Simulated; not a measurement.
# The crystal structure of Ti₅P₃

Ti₅P₃ in the orthorhombic space group Pnma, a = 9.765 Å, b = 7.406 Å and c = 6.491 Å. This is the relaxed structure, by r²SCAN.

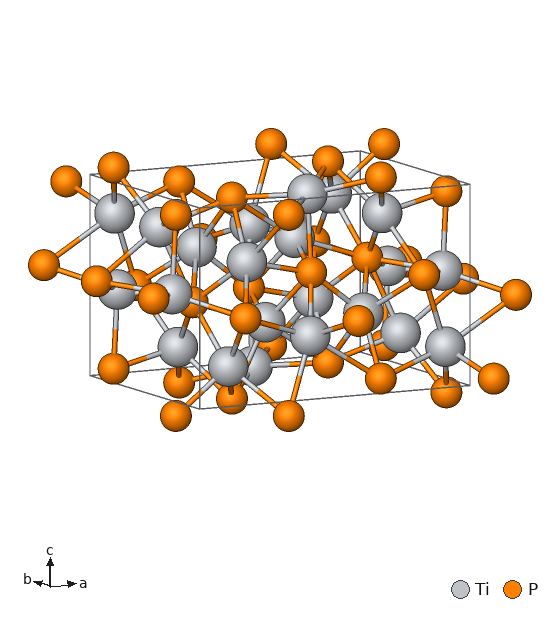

The frame is the conventional cell. Atoms beyond the cell are drawn where they complete the neighbours of those inside.

Around each Ti lie five P, at the corners of a distorted square pyramid, 2.38–2.86 Å away. The TiP₅ square pyramids share faces, edges and corners with one another. The bonds link all atoms into one three-dimensional net.

The conventional cell holds 4 formula units in 469.4 Å³, which makes a density of 4.70 g/cm³. The structure is taken as given: this run doesn't tell whether it is the form that the compound takes at room conditions.

Cost of the run (cell relaxation, r2SCAN, Ti5P3, 32 atoms, k-mesh 4×5×6, cutoff 500 eV): 11 min of wall time on 4 threads of Arm Neoverse V1, shared host.
